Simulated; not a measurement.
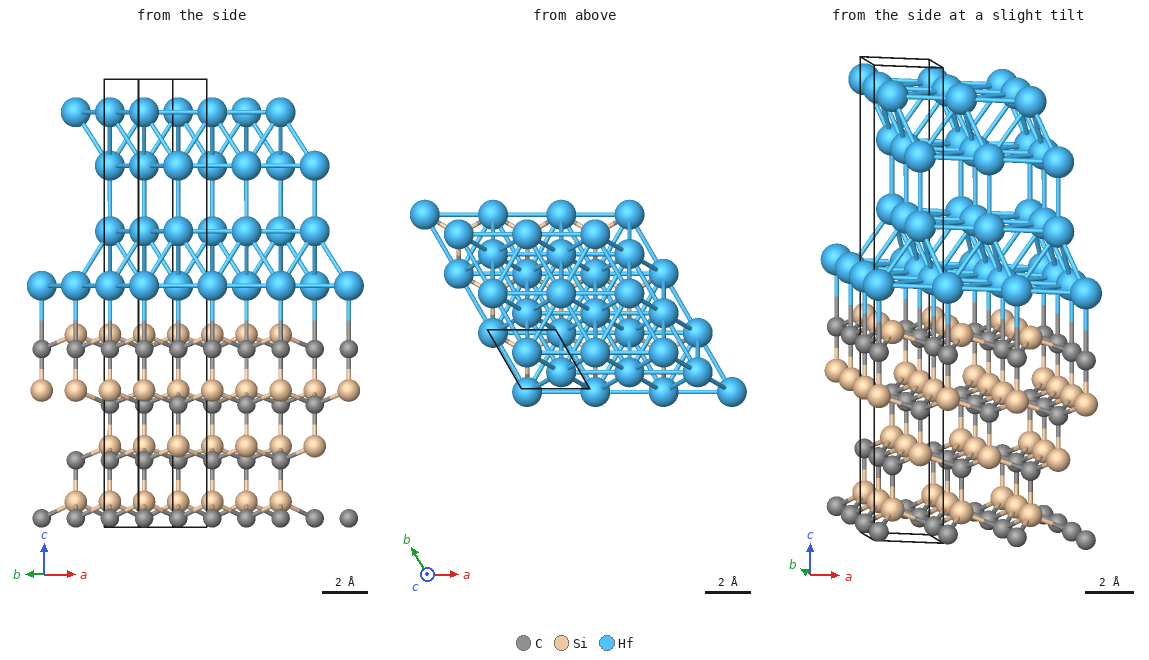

A ball-and-stick picture of a periodic stack of two materials, seen from the side, from above and from the side at a slight tilt; the box is the simulation cell in a reduced setting, and 3×3 cells are drawn in the plane (a layer on the cell's face shows at both ends).

### Name the layers and the planes on which they meet.

SiC (1 1 1) (F-43m, 8 atoms) and Hf (1 1 1) (Fm-3m, 4 atoms).

### Give the in-plane cell and the period of the stack.

The in-plane vectors are 3.08 and 3.08 Å long, those of SiC, to which Hf is strained; the stack repeats after 20.2 Å.

The atoms and the stacking vector were relaxed with DFT r2SCAN, scalar-relativistic, plane waves, PAW, the in-plane cell held. The two parents, named as they started, are listed structures, not always the stable forms, and thin layers can change their stacking on relaxation.

The r2SCAN cell relaxation behind this (12 atoms in its input) needed 18 min (wall time) on 4 threads of Intel Xeon Platinum 8488C (Sapphire Rapids), with a peak memory of 1.8 GiB. The host was shared, so the time is rough. The program was a development build.
